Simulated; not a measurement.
# Ge3BiP: one candidate of a structure search, part 2 of 4

Where does this trial cell of Ge3BiP go when cell and atoms are let free, and does the end survive a random kick?

DFT PBE, scalar-relativistic, plane waves, PAW.

## (3) Rough relaxation on the coarse mesh

input.yaml

```yaml
crystal:
  lattice:
    - [4.28020482, 0.0, 0.0]
    - [0.0, 4.28020482, 0.0]
    - [0.0, 0.0, 5.76656824]
  atoms:
    - { symbol: Ge, position: [0.5, 0.0, 0.2377544] }
    - { symbol: Ge, position: [0.0, 0.5, 0.2377544] }
    - { symbol: Ge, position: [0.0, 0.0, 0.59229296] }
    - { symbol: Bi, position: [0.5, 0.5, 0.72177708] }
    - { symbol: P, position: [0.0, 0.0, 0.01082112] }
basis:
  ecutwfc: 420
kpoints:
  mp_grid: { grid: [4, 4, 4] }
hamiltonian:
  xc: pbe
scf:
  occupations: { method: gaussian, width: 0.1 }
  lower_state_search: "off"
output:
  forces: true
  stress: true
  eigenvalues: true
relax:
  adjacent_minimum: "off"
  f_tol: 0.04
  max_steps: 70
  cell: { stress_tol: 0.4 }
```

Command:

```bash
$ dft run input.yaml --threads 1 --pin off --max-ram 2560MiB --backend cpu --events-out ev --progress --plain --runs-dir out
```

The log of the run:

```text
Warning: RAYON_NUM_THREADS=1 ignored (pool sized by the plan → 1); use --threads N
Engine: dft, x86_64-unknown-linux-gnu
Pseudopotentials: kind: paw
Pseudopotential: Ge, paw, valence charge 14, recommended cutoff 420 eV (normal), Ge.paw
Pseudopotential: Bi, paw, valence charge 15, recommended cutoff 420 eV (normal), Bi.paw
Pseudopotential: P, paw, valence charge 5, recommended cutoff 420 eV (normal), P.paw
Functional definition: PBE
  parameter kappa = 0.804
  parameter beta = 0.06672455060314922
  exchange = pbe_x(kappa = kappa, mu = beta*pi^2/3)
  correlation = pbe_c(beta = beta)
Crystal: 5 atoms, lattice volume = 105.644 Å³
Basis set: ecut = 420 eV, 2043 PW (Γ), exchange–correlation on 60×60×80 points (8 copies of the dense FFT grid, shifted against one another)
Bands: 38, of which v1, the nominal top of the filled ones, is band 31 counted from 1 (30 counted from 0)
Symmetry: 8 space group operations
Space group: P4mm (ITA 99), of the structure as read, at distance tolerance 4.7e-5 Å
k-points: 18 of 64 (time reversal used)
Non-local potential: Ge, projectors of the file, l = 0: 2, l = 1: 2, l = 2: 3, l = 3: 1
Non-local potential: Bi, projectors of the file, l = 0: 2, l = 1: 2, l = 2: 2, l = 3: 2
Non-local potential: P, projectors of the file, l = 0: 2, l = 1: 2, l = 2: 2
PAW form: soft (Blöchl's): semilocal exchange-correlation on the pseudo side does not see the compensation charge
PAW one-centre angular grid: Ge, 590 points (default); XC on 64 Gauss nodes
PAW one-centre angular grid: Bi, 590 points (default); XC on 64 Gauss nodes
PAW one-centre angular grid: P, 110 points (default); XC on 64 Gauss nodes
Initial density: superposition of atomic densities (neutral atoms: chi_scale 0, normalization atom), corrected by the library's trained network
Initial wavefunctions: pseudopotential atomic-orbital guess
Functional: x = pbe(κ = 0.804, μ = 0.2195149727645171), c = pbe(β = 0.06672455060314922)
SCF iter   1: F=—  HF=-26035.134625 eV  |F-HF|=—  |Δ(HF+E_count)|=         —  Δρ=3.52e-3  dr2=4.96e-2  ethr=1.77e-3  ⟨swp⟩=7.5  Hψ=2853  notcnv=0
preconditioner: auto → Resta (q_TF=auto, 2.496 Å⁻¹)  ε∞=3.0  [insulator: Δε(μ)=0.174 eV  Ē_g=20.368 eV  σ=0.100 eV  W_gap=0.60  n_scr=28 (ndim 8)  ℏωp=28.4 eV  f_vac=0.000  D(μ)=3.26/eV (n_scr^D=28)  ε∞_Penn≈3.0]
SCF iter   2: F=—  HF=-26035.122620 eV  |F-HF|=—  |Δ(HF+E_count)|=   1.20e-2  Δρ=1.49e-3  dr2=2.45e-3  ethr=8.00e-5  ⟨swp⟩=2.0  Hψ=889  notcnv=0  defer=2
SCF iter   3: F=—  HF=-26035.122296 eV  |F-HF|=—  |Δ(HF+E_count)|=   3.24e-4  Δρ=7.88e-4  dr2=6.28e-4  ethr=3.95e-6  ⟨swp⟩=2.0  Hψ=1036  notcnv=0  defer=2
SCF iter   4: F=—  HF=-26035.122309 eV  |F-HF|=—  |Δ(HF+E_count)|=   1.39e-5  Δρ=1.81e-4  dr2=4.25e-5  ethr=1.01e-6  ⟨swp⟩=2.0  Hψ=822  notcnv=0  defer=2
SCF iter   5: F=—  HF=-26035.122325 eV  |F-HF|=—  |Δ(HF+E_count)|=   1.59e-5  Δρ=4.92e-5  dr2=4.17e-6  ethr=6.85e-8  ⟨swp⟩=2.2  Hψ=1185  notcnv=0  defer=2
SCF iter   6: F=—  HF=-26035.122325 eV  |F-HF|=—  |Δ(HF+E_count)|=   7.40e-8  Δρ=2.04e-5  dr2=4.17e-7  ethr=6.73e-9  ⟨swp⟩=2.6  Hψ=1055  notcnv=0  defer=2
SCF iter   7: F=-26035.122326 eV  HF=-26035.122326 eV  |F-HF|=2.94e-8  |Δ(HF+E_count)|=   1.65e-7  Δρ=6.17e-6  dr2=3.95e-8  ethr=1.61e-10  ⟨swp⟩=10.1  Hψ=3156  notcnv=0
SCF 1 converged in 7 iterations: F = -26035.122326 eV  dr2 = 3.95e-8
relax step   1: F+E_penalty+E_count = -26035.12232551 eV  Δ(F+E_penalty+E_count) = +0.000e0 eV  max|allowed force component| = 9.466e-1 eV/Å  Δτ_max = 0.0000 Å  P = +4.889 GPa  Ω = 105.644 Å³  (7 SCF iters, dr2 threshold 1.00e-7 eV, accepted)
Crystal: 5 atoms, lattice volume = 114.985 Å³
Basis set: ecut = 420 eV, 2285 PW (Γ), exchange–correlation on 60×60×80 points (8 copies of the dense FFT grid, shifted against one another)
Initial density: handed on by an earlier stage of this run
Initial wavefunctions: those handed on with the density
iter 1 solved again at ethr=6.93e-5 eV; its pass at ethr=3.10e-3 eV (dr2=4.29e-2 eV) is discarded
SCF iter   1: F=—  HF=-26035.301321 eV  |F-HF|=—  |Δ(HF+E_count)|=         —  Δρ=3.15e-3  dr2=4.48e-2  ethr=6.93e-5  ⟨swp⟩=2.0  Hψ=3565  notcnv=0
preconditioner: auto → Kerker (q_TF=auto, 2.461 Å⁻¹)  [metal: Δε(μ)=0.038 eV  Ē_g=20.120 eV  σ=0.100 eV  W_gap=0.21  n_scr=28 (ndim 8)  ℏωp=27.3 eV  f_vac=0.000  D(μ)=3.72/eV (n_scr^D=28)]
SCF iter   2: F=—  HF=-26035.296764 eV  |F-HF|=—  |Δ(HF+E_count)|=   4.56e-3  Δρ=1.94e-3  dr2=1.68e-2  ethr=6.93e-5  ⟨swp⟩=1.0  Hψ=684  notcnv=0
SCF iter   3: F=—  HF=-26035.293957 eV  |F-HF|=—  |Δ(HF+E_count)|=   2.81e-3  Δρ=4.55e-4  dr2=4.08e-4  ethr=2.71e-5  ⟨swp⟩=2.0  Hψ=768  notcnv=0
SCF iter   4: F=—  HF=-26035.293984 eV  |F-HF|=—  |Δ(HF+E_count)|=   2.73e-5  Δρ=2.38e-4  dr2=9.07e-5  ethr=6.57e-7  ⟨swp⟩=2.0  Hψ=1243  notcnv=0
SCF iter   5: F=—  HF=-26035.293957 eV  |F-HF|=—  |Δ(HF+E_count)|=   2.77e-5  Δρ=9.20e-5  dr2=1.78e-5  ethr=1.46e-7  ⟨swp⟩=2.0  Hψ=1228  notcnv=0
SCF iter   6: F=—  HF=-26035.293959 eV  |F-HF|=—  |Δ(HF+E_count)|=   1.91e-6  Δρ=2.60e-5  dr2=1.09e-6  ethr=2.88e-8  ⟨swp⟩=2.0  Hψ=864  notcnv=0
SCF iter   7: F=-26035.293959 eV  HF=-26035.293959 eV  |F-HF|=6.86e-9  |Δ(HF+E_count)|=   2.86e-7  Δρ=5.46e-6  dr2=5.24e-8  ethr=8.06e-10  ⟨swp⟩=7.2  Hψ=2820  notcnv=0
SCF 2 converged in 7 iterations: F = -26035.293959 eV  dr2 = 5.24e-8
relax step   2: F+E_penalty+E_count = -26035.29395895 eV  Δ(F+E_penalty+E_count) = -1.716e-1 eV  max|allowed force component| = 3.890e-1 eV/Å  Δτ_max = 0.0772 Å  P = -0.193 GPa  Ω = 114.985 Å³  energy of the carried Pulay correction = -1.869e-3 eV  (7 SCF iters, dr2 threshold 5.00e-7 eV, accepted)
Crystal: 5 atoms, lattice volume = 116.495 Å³
Basis set: ecut = 420 eV, 2277 PW (Γ), exchange–correlation on 60×60×80 points (8 copies of the dense FFT grid, shifted against one another)
iter 1 solved again at ethr=1.46e-5 eV; its pass at ethr=3.10e-3 eV (dr2=9.03e-3 eV) is discarded
SCF iter   1: F=—  HF=-26035.397669 eV  |F-HF|=—  |Δ(HF+E_count)|=         —  Δρ=1.99e-3  dr2=8.95e-3  ethr=1.46e-5  ⟨swp⟩=1.8  Hψ=3930  notcnv=0
preconditioner: auto → Kerker (q_TF=auto, 2.456 Å⁻¹)  [metal: Δε(μ)=0.033 eV  Ē_g=20.074 eV  σ=0.100 eV  W_gap=0.18  n_scr=28 (ndim 8)  ℏωp=27.1 eV  f_vac=0.000  D(μ)=2.10/eV (n_scr^D=14)]
SCF iter   2: F=—  HF=-26035.396878 eV  |F-HF|=—  |Δ(HF+E_count)|=   7.91e-4  Δρ=1.20e-3  dr2=3.24e-3  ethr=1.44e-5  ⟨swp⟩=1.3  Hψ=689  notcnv=0
SCF iter   3: F=—  HF=-26035.396591 eV  |F-HF|=—  |Δ(HF+E_count)|=   2.88e-4  Δρ=2.94e-4  dr2=1.33e-4  ethr=5.22e-6  ⟨swp⟩=2.1  Hψ=818  notcnv=0
SCF iter   4: F=—  HF=-26035.396683 eV  |F-HF|=—  |Δ(HF+E_count)|=   9.25e-5  Δρ=1.34e-4  dr2=3.33e-5  ethr=2.14e-7  ⟨swp⟩=2.0  Hψ=1247  notcnv=0
SCF iter   5: F=—  HF=-26035.396684 eV  |F-HF|=—  |Δ(HF+E_count)|=   1.32e-6  Δρ=6.04e-5  dr2=8.55e-6  ethr=5.37e-8  ⟨swp⟩=2.0  Hψ=1225  notcnv=0
SCF iter   6: F=—  HF=-26035.396686 eV  |F-HF|=—  |Δ(HF+E_count)|=   1.73e-6  Δρ=1.63e-5  dr2=6.21e-7  ethr=1.38e-8  ⟨swp⟩=2.0  Hψ=838  notcnv=0
SCF iter   7: F=-26035.396686 eV  HF=-26035.396686 eV  |F-HF|=2.58e-9  |Δ(HF+E_count)|=   1.07e-7  Δρ=4.38e-6  dr2=3.71e-8  ethr=8.06e-10  ⟨swp⟩=6.4  Hψ=2650  notcnv=0
SCF 3 converged in 7 iterations: F = -26035.396686 eV  dr2 = 3.71e-8
relax step   3: F+E_penalty+E_count = -26035.39668628 eV  Δ(F+E_penalty+E_count) = -1.027e-1 eV  max|allowed force component| = 3.018e-1 eV/Å  Δτ_max = 0.0709 Å  P = -1.150 GPa  Ω = 116.495 Å³  energy of the carried Pulay correction = -2.156e-3 eV  (7 SCF iters, dr2 threshold 5.00e-7 eV, accepted)
[... from here on, the SCF cycles and remarks between the steps are left out ...]
relax step   4: F+E_penalty+E_count = -26035.43049845 eV  Δ(F+E_penalty+E_count) = -3.381e-2 eV  max|allowed force component| = 6.293e-1 eV/Å  Δτ_max = 0.1477 Å  P = -0.676 GPa  Ω = 115.404 Å³  energy of the carried Pulay correction = -1.949e-3 eV  (6 SCF iters, dr2 threshold 5.00e-7 eV, accepted)
relax step   5: F+E_penalty+E_count = -26035.47016000 eV  Δ(F+E_penalty+E_count) = -3.966e-2 eV  max|allowed force component| = 2.065e-1 eV/Å  Δτ_max = 0.0431 Å  P = -0.142 GPa  Ω = 114.607 Å³  energy of the carried Pulay correction = -1.796e-3 eV  (6 SCF iters, dr2 threshold 5.00e-7 eV, accepted)
relax step   6: F+E_penalty+E_count = -26035.47527284 eV  Δ(F+E_penalty+E_count) = -5.113e-3 eV  max|allowed force component| = 1.039e-1 eV/Å  Δτ_max = 0.0293 Å  P = +0.151 GPa  Ω = 114.531 Å³  energy of the carried Pulay correction = -1.781e-3 eV  (6 SCF iters, dr2 threshold 5.00e-7 eV, accepted)
relax step   7: F+E_penalty+E_count = -26035.48414166 eV  Δ(F+E_penalty+E_count) = -8.869e-3 eV  max|allowed force component| = 1.250e-1 eV/Å  Δτ_max = 0.0520 Å  P = +0.357 GPa  Ω = 115.364 Å³  energy of the carried Pulay correction = -1.941e-3 eV  (5 SCF iters, dr2 threshold 5.00e-7 eV, accepted)
relax step   8: F+E_penalty+E_count = -26035.49784543 eV  Δ(F+E_penalty+E_count) = -1.370e-2 eV  max|allowed force component| = 1.270e-1 eV/Å  Δτ_max = 0.0660 Å  P = +0.519 GPa  Ω = 116.421 Å³  energy of the carried Pulay correction = -2.142e-3 eV  (5 SCF iters, dr2 threshold 5.00e-7 eV, accepted)
relax step   9: F+E_penalty+E_count = -26035.54184295 eV  Δ(F+E_penalty+E_count) = -4.400e-2 eV  max|allowed force component| = 2.356e-1 eV/Å  Δτ_max = 0.1952 Å  P = +0.256 GPa  Ω = 121.129 Å³  energy of the carried Pulay correction = -3.014e-3 eV  (7 SCF iters, dr2 threshold 5.00e-7 eV, accepted)
relax step  10: F+E_penalty+E_count = -26035.58057437 eV  Δ(F+E_penalty+E_count) = -3.873e-2 eV  max|allowed force component| = 1.309e-1 eV/Å  Δτ_max = 0.1959 Å  P = -0.119 GPa  Ω = 127.380 Å³  energy of the carried Pulay correction = -4.118e-3 eV  (7 SCF iters, dr2 threshold 5.00e-7 eV, accepted)
relax step  11: F+E_penalty+E_count = -26035.53385780 eV  Δ(F+E_penalty+E_count) = +4.672e-2 eV  max|allowed force component| = 4.119e-1 eV/Å  Δτ_max = 0.1944 Å  P = -0.595 GPa  Ω = 124.621 Å³  energy of the carried Pulay correction = -3.638e-3 eV  (6 SCF iters, dr2 threshold 5.00e-7 eV, rejected (line search))
relax step  12: F+E_penalty+E_count = -26035.56816486 eV  Δ(F+E_penalty+E_count) = +1.241e-2 eV  max|allowed force component| = 2.447e-1 eV/Å  Δτ_max = 0.0884 Å  P = +0.435 GPa  Ω = 123.604 Å³  energy of the carried Pulay correction = -3.458e-3 eV  (8 SCF iters, rejected (line search))
relax step  13: F+E_penalty+E_count = -26035.58544754 eV  Δ(F+E_penalty+E_count) = -4.873e-3 eV  max|allowed force component| = 6.380e-3 eV/Å  Δτ_max = 0.0349 Å  P = +0.003 GPa  Ω = 126.228 Å³  energy of the carried Pulay correction = -3.919e-3 eV  (8 SCF iters, accepted)
relax step  14: F+E_penalty+E_count = -26035.59649038 eV  Δ(F+E_penalty+E_count) = -1.104e-2 eV  max|allowed force component| = 7.188e-3 eV/Å  Δτ_max = 0.0000 Å  P = +0.170 GPa  Ω = 126.228 Å³  stress off target by 5.33e-1 GPa  SCF on the basis re-selected at this cell (its energy is not comparable with the rows above)  (8 SCF iters)
relax step  15: F+E_penalty+E_count = -26035.60295990 eV  Δ(F+E_penalty+E_count) = -6.470e-3 eV  max|allowed force component| = 4.235e-2 eV/Å  Δτ_max = 0.0205 Å  P = +0.088 GPa  Ω = 126.319 Å³  energy of the carried Pulay correction = -2.228e-5 eV  (6 SCF iters, dr2 threshold 5.00e-7 eV, accepted)
relax step  16: F+E_penalty+E_count = -26035.60667223 eV  Δ(F+E_penalty+E_count) = -3.712e-3 eV  max|allowed force component| = 1.453e-2 eV/Å  Δτ_max = 0.0531 Å  P = -0.038 GPa  Ω = 127.372 Å³  energy of the carried Pulay correction = -2.126e-4 eV  (6 SCF iters, dr2 threshold 1.12e-7 eV, accepted)
iter 1 solved again at ethr=2.58e-7 eV; its pass at ethr=3.10e-3 eV (dr2=1.60e-4 eV) is discarded
SCF iter   1: F=—  HF=-26035.591112 eV  |F-HF|=—  |Δ(HF+E_count)|=         —  Δρ=8.42e-4  dr2=4.34e-5  ethr=2.58e-7  ⟨swp⟩=4.0  Hψ=4415  notcnv=0
preconditioner: auto → LDOS  [metal: Δε(μ)=0.043 eV  Ē_g=20.050 eV  σ=0.100 eV  W_gap=0.24  n_scr=36 (ndim 8)  ℏωp=25.9 eV  f_vac=0.048  D(μ)=2.10/eV (n_scr^D=14)  β→1.0]
SCF iter   2: F=—  HF=-26035.607022 eV  |F-HF|=—  |Δ(HF+E_count)|=   1.59e-2  Δρ=6.96e-5  dr2=2.77e-5  ethr=7.00e-8  ⟨swp⟩=3.0  Hψ=946  notcnv=0
SCF iter   3: F=—  HF=-26035.606977 eV  |F-HF|=—  |Δ(HF+E_count)|=   4.48e-5  Δρ=5.32e-5  dr2=3.02e-6  ethr=4.47e-8  ⟨swp⟩=2.0  Hψ=849  notcnv=0
SCF iter   4: F=—  HF=-26035.607020 eV  |F-HF|=—  |Δ(HF+E_count)|=   4.32e-5  Δρ=2.20e-5  dr2=2.09e-6  ethr=4.87e-9  ⟨swp⟩=3.0  Hψ=1366  notcnv=0
SCF iter   5: F=—  HF=-26035.607024 eV  |F-HF|=—  |Δ(HF+E_count)|=   3.72e-6  Δρ=6.14e-6  dr2=8.11e-8  ethr=3.37e-9  ⟨swp⟩=2.4  Hψ=996  notcnv=0
SCF iter   6: F=—  HF=-26035.607024 eV  |F-HF|=—  |Δ(HF+E_count)|=   1.86e-7  Δρ=1.48e-6  dr2=4.33e-9  ethr=1.31e-10  ⟨swp⟩=2.3  Hψ=1286  notcnv=0
SCF iter   7: F=-26035.607024 eV  HF=-26035.607024 eV  |F-HF|=3.27e-10  |Δ(HF+E_count)|=   1.32e-9  Δρ=5.31e-7  dr2=4.51e-10  ethr=5.16e-12  ⟨swp⟩=7.2  Hψ=3072  notcnv=0
SCF 17 converged in 7 iterations: F = -26035.607024 eV  dr2 = 4.51e-10
relax step  17: F+E_penalty+E_count = -26035.60702379 eV  Δ(F+E_penalty+E_count) = -3.516e-4 eV  max|allowed force component| = 1.452e-2 eV/Å  Δτ_max = 0.0000 Å  P = -0.036 GPa  Ω = 127.372 Å³  stress off target by 4.83e-2 GPa  SCF on the basis re-selected at this cell (its energy is not comparable with the rows above)  (7 SCF iters)
basis re-selected at this cell: Δ(F+E_penalty+E_count) = -3.516e-4 eV, ΔP = +0.002 GPa vs the last step (what re-selecting the basis moved, of the pressure what is left beyond the Pulay correction that the steps carried, after the strain that the cell walked since its last selection, with what the two solves' SCF thresholds leave and, on support functions, any second-order correction that the steps lacked; it is no measure of the basis error at this ecutwfc). This SCF's stress stands 4.83e-2 GPa from its target on what of the cell is left free (relax.cell.stress_tol is 4.00e-1 GPa) and its largest allowed force component is 1.45e-2 eV/Å (relax.f_tol is 4.00e-2 eV/Å): within both
SCF converged after 7 iterations
Free energy (F): -26035.607024 eV
Harris-Foulkes:  -26035.607024 eV  (|F-HF|=3.27e-10)
Internal energy: -26035.596484 eV  (E = F + TS)
E sigma→0 (E₀):  -26035.601754 eV
Entropy (-TS):   -0.010540 eV (-2.108 meV/atom)
Fermi energy:    8.439773 eV
--- Per-component energies (eV) ---
  E_band       = -578.323586
  E_kinetic    = 698.733038
  E_local      = -9441.393302  (includes V_loc(G=0)·N_el)
  E_nonlocal   = 1837.576664
  E_hartree    = 3965.254235
  E_xc         = -437.405677
  E_vxc        = -395.444368  (∫ρ·V_xc dr)
  E_paw        = -17278.886625  (= ΣΔE_a)
  E_vpaw       = -1208.304181  (= ΣTr[D̂ρ^β])
  E_aug_tail   = 0.000495  (compensation charges beyond the density's cutoff)
  E_ewald      = -5379.475312
  E_smearing   = -0.010540  (= −TS)
  E_closure    = -0.000000  (closes the sum)
  Σ components = -26035.607024   (vs F -26035.607024, Δ=0.00e0)
--- Forces (eV/Å), atoms counted from 1 ---
  atom   1  Ge    -0.00000000    -0.00000000     0.01452129
  atom   2  Ge     0.00000000     0.00000000     0.01452129
  atom   3  Ge     0.00000000    -0.00000000    -0.01400035
  atom   4  Bi     0.00000000     0.00000000    -0.01125037
  atom   5  P      0.00000000    -0.00000000    -0.00379375
  max |Σ_I F_I| component: 1.90e-6 eV/Å
--- Stress (GPa, compression-positive) ---
       -0.048337       0.000000       0.000000
        0.000000      -0.048337       0.000000
        0.000000       0.000000      -0.011540
  P = ⅓ Tr σ = -0.0361 GPa (-0.361 kbar)
--- Band table (eV; the first three rows and the last of 18) ---
  k-point 0: bands = ["-16.6076", "-16.5934", "-16.5590", "-16.5590", "-16.5519", "-16.5432", "-16.5325", "-16.5325", "-16.5159", "-16.5097", "-16.2490", "-16.2271", "-16.2271", "-16.2237", "-16.2147", "-14.5963", "-14.5831", "-14.5831", "-14.5643", "-14.5500", "-4.7887", "-2.7679", "-0.4097", "2.4002", "2.6866", "4.0410", "4.0410", "6.4818", "6.8681", "6.8681", "6.9022", "8.9860", "8.9860", "9.2164", "10.7746", "11.9942", "12.3489", "12.3489"]
  k-point 1: bands = ["-16.6076", "-16.5934", "-16.5590", "-16.5590", "-16.5519", "-16.5432", "-16.5325", "-16.5325", "-16.5159", "-16.5097", "-16.2490", "-16.2271", "-16.2271", "-16.2237", "-16.2147", "-14.5963", "-14.5831", "-14.5831", "-14.5643", "-14.5500", "-4.6540", "-3.1862", "0.1556", "2.4041", "2.5205", "4.1329", "4.1329", "5.7244", "6.4410", "6.4410", "7.9268", "9.0769", "9.6122", "9.6122", "9.6125", "12.1549", "12.1549", "12.8196"]
  k-point 2: bands = ["-16.6076", "-16.5934", "-16.5589", "-16.5589", "-16.5519", "-16.5432", "-16.5325", "-16.5325", "-16.5159", "-16.5097", "-16.2490", "-16.2271", "-16.2271", "-16.2237", "-16.2147", "-14.5962", "-14.5831", "-14.5831", "-14.5643", "-14.5500", "-4.4450", "-3.6072", "0.7827", "2.2007", "2.4080", "4.2439", "4.2439", "5.4683", "6.0902", "6.0902", "8.0523", "8.9547", "9.6469", "10.2859", "10.2859", "11.7512", "11.7512", "12.3183"]
  k-point 17: bands = ["-16.5797", "-16.5797", "-16.5702", "-16.5602", "-16.5602", "-16.5499", "-16.5398", "-16.5252", "-16.5170", "-16.5170", "-16.2484", "-16.2276", "-16.2276", "-16.2218", "-16.2110", "-14.5894", "-14.5894", "-14.5871", "-14.5670", "-14.5437", "-2.7278", "-2.2990", "-0.4215", "-0.4215", "0.2926", "3.6342", "3.6342", "4.1883", "5.3964", "7.8452", "7.9822", "7.9822", "9.8380", "10.7568", "10.7568", "12.9514", "13.1897", "14.0782"]
--- Relaxed structure (15 steps of the walk, 13 accepted, 2 SCFs on fresh bases) ---
  F+E_penalty+E_count = -26035.60702379 eV   max|allowed force component| = 1.452e-2 eV/Å   (the final SCF, on the basis selected at the relaxed cell)
  cell:  # Å, volume = 127.3716 Å³
    - [4.396370115410242, 3.4875425903022403e-34, 6.975085180604481e-33]
    - [3.4875425903022403e-34, 4.396370115410242, 0.0]
    - [9.397285028469376e-33, 0.0, 6.589977901066411]
  atoms:
    - { symbol: Ge, position: [0.5, 4.2451872774666394e-68, 0.2503591270255246] }
    - { symbol: Ge, position: [-1.0056652909674246e-33, 0.5, 0.2503591270255246] }
    - { symbol: Ge, position: [3.442210056331451e-34, 1.6472184286297693e-83, 0.6704818497655085] }
    - { symbol: Bi, position: [0.5, 0.5, 0.5843437332501747] }
    - { symbol: P, position: [-1.5748673460340124e-35, 1.0295115178936058e-84, 0.04485612293326738] }
```

Wall time 90 s (1 thread of AMD EPYC 7B13 (Zen 3), shared host); peak memory 0.45 GiB.

The steps of the relaxation:

| step | energy from step 1 (eV/cell) | largest force component (eV/Å) | pressure (GPa) | volume (Å³) |
| --- | --- | --- | --- | --- |
| 1 | 0.0000 | 0.9466 | 4.89 | 105.64 |
| 2 | -0.1716 | 0.3890 | -0.19 | 114.99 |
| 3 | -0.2744 | 0.3018 | -1.15 | 116.50 |
| 4 | -0.3082 | 0.6293 | -0.68 | 115.40 |
| 5 | -0.3478 | 0.2065 | -0.14 | 114.61 |
| 6 | -0.3529 | 0.1039 | 0.15 | 114.53 |
| 7 | -0.3618 | 0.1250 | 0.36 | 115.36 |
| 8 | -0.3755 | 0.1270 | 0.52 | 116.42 |
| 9 | -0.4195 | 0.2356 | 0.26 | 121.13 |
| 10 | -0.4582 | 0.1309 | -0.12 | 127.38 |
| 11 | -0.4115 | 0.4119 | -0.59 | 124.62 |
| 12 | -0.4458 | 0.2447 | 0.43 | 123.60 |
| 13 | -0.4631 | 0.0064 | 0.00 | 126.23 |
| 14 | -0.4742 | 0.0072 | 0.17 | 126.23 |
| 15 | -0.4806 | 0.0424 | 0.09 | 126.32 |
| 16 | -0.4843 | 0.0145 | -0.04 | 127.37 |
| 17 | -0.4847 | 0.0145 | -0.04 | 127.37 |

Step 1 is the start. Steps 14, 17 each repeat the geometry before them on a plane-wave basis chosen anew, so the energy can jump there without any move. Steps 11, 12 were tried and not accepted.

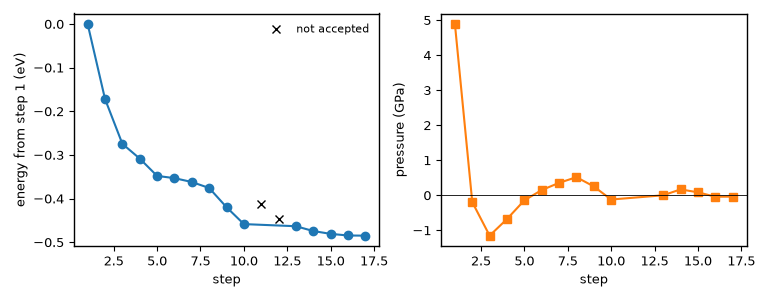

Energy and pressure along the relaxation.

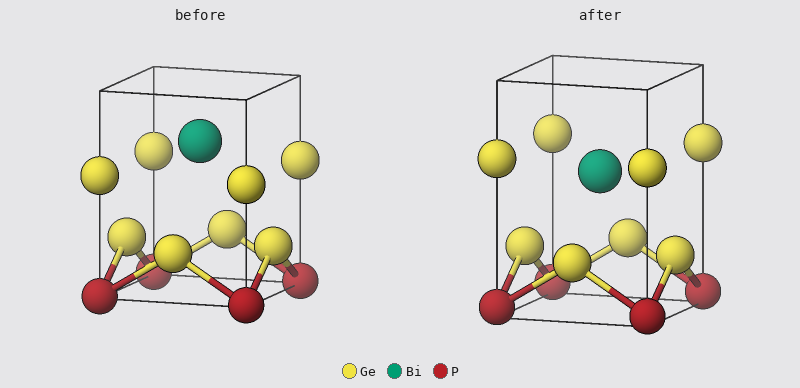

Before and after, at one scale.

|  | before | after | change |
| --- | --- | --- | --- |
| a (Å) | 4.280 | 4.396 | +2.7 % |
| b (Å) | 4.280 | 4.396 | +2.7 % |
| c (Å) | 5.767 | 6.590 | +14.3 % |
| volume (Å³/atom) | 21.13 | 25.47 | +20.6 % |
| shortest distance (Å) | 2.413 | 2.467 | +2.2 % |
| space group (0.01 Å) | P4mm | P4mm | same |

Forces and stress were held to the start's 8 operations: a distortion of lower symmetry was not tested.

(Part 2 of 4 ends here.)
